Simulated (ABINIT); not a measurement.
A series of runs on GaN (F-43m).

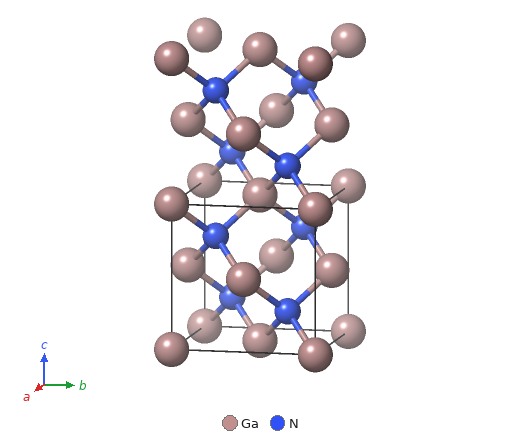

The structure (gallium pink, nitrogen blue). Bonds to atoms that aren't drawn are left out. 1×1×2 conventional cells are drawn. Some periodic images of atoms are drawn too.

```
Ga N
1.0
     0.00000    2.25350    2.25350
     2.25350    0.00000    2.25350
     2.25350    2.25350    0.00000
Ga N
1 1
Direct
  0.00000 0.00000 0.00000
  0.75000 0.75000 0.75000
```

The cell and positions are those that the Materials Project relaxed with its own functionals (PBE, PBE+U or r2SCAN), kept fixed. This is not the form that GaN usually takes at ambient conditions.

One G0W0 run on LDA (6×6×6 mesh, 91 bands, screening to 179.6 eV, Godby-Needs plasmon pole) corrected all points of the mesh. The rows give the lowest empty level at some of them and its correction, each set counted from its own valence top. Program: ABINIT 10.8.3.

```csv
k point,LDA level (eV),correction (eV)
Γ,1.752,1.154
"(0.167, 0.167, 0.000)",3.83,1.285
"(0.500, 0.333, 0.000)",4.434,1.219
"(-0.167, 0.167, 0.000)",4.741,1.417
"(0.500, 0.333, 0.167)",5.873,1.373
```

Fit the values against the LDA level by a straight line and predict the withheld point, (-0.333, 0.500, 0.167) (LDA level = 5.224). How good is the prediction?

Least squares: the means are x = 4.126 and y = 1.289 eV; Σ(x − x̄)(y − ȳ) = 0.5259 and Σ(x − x̄)² = 9.248, so the slope is 0.05687.

correction: 1.055 +0.0569 x eV, with an r.m.s. residual of 0.058 eV. It predicts 1.352 eV; the run gave 1.266 eV, a miss of −0.086 eV, 33 % of the range of the series. The form is too simple for this series.

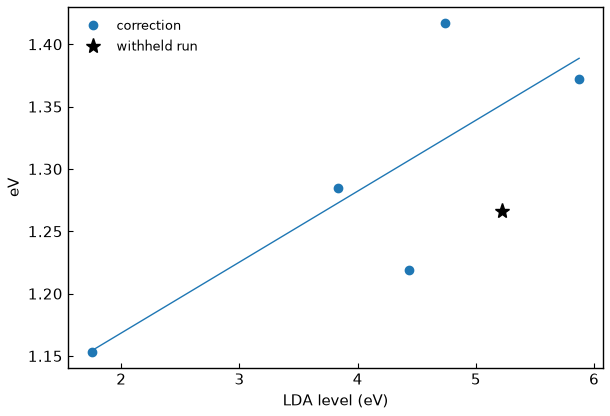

The fit and the withheld run.

A rigid shift has slope zero. Here the lowest empty band is stretched by 5.7 %, and over these points the correction spans 0.26 eV. The scatter about the line shows that the correction follows the character of each state, not its energy alone.

Limits: not at the basis limit; no spin-orbit coupling.

Wall times in the study that this comes from, which may hold more runs than are used here (ABINIT, LDA, GaN, 2 atoms, cutoff 45 Ha), all on 4 MPI ranks of Arm Neoverse V1, shared host:

| run | k-mesh | bands | screening cutoff | frequencies | wall time |
| --- | --- | --- | --- | --- | --- |
| SCF | 8×8×8 | – | – | – | 15 s |
| states at fixed density | 6×6×6 | 99 | – | – | 40 s |
| screening | 6×6×6 | 91 | 6.6 Ha | plasmon pole | 85 s |
| G0W0 self-energy | 6×6×6 | 91 | 6.6 Ha | plasmon pole | 4.4 min |

Each time is that of one step. Some steps read the files of earlier runs, which need not all be listed here.

[Paths, hosts, dates, memory and timing lines, banners, echoed tables and standing remarks are left out of the program output.]

[Logs are printed without paths, hosts, clocks, repeated set-up lines and the standing remarks that a program may print on its own settings, such as how far it seeks lower states.]

[Runs of the session that timed out or met a known fault of the program may be left out.]

[Hosts, paths, dates, database ids (printed as entryN), source tags and the programs' standing remarks are cut or masked in the printed files.]

[G0W0 gaps are taken among the corrected bands and points alone; a level outside them can change the order at an edge.]

[Where the unnamed code stands beside ABINIT at settings called matched, ABINIT's density can come from a denser mesh and the files from another edition; pairs whose starting gaps differed by over 0.03 eV were left out, so agreement reads better than it is.]
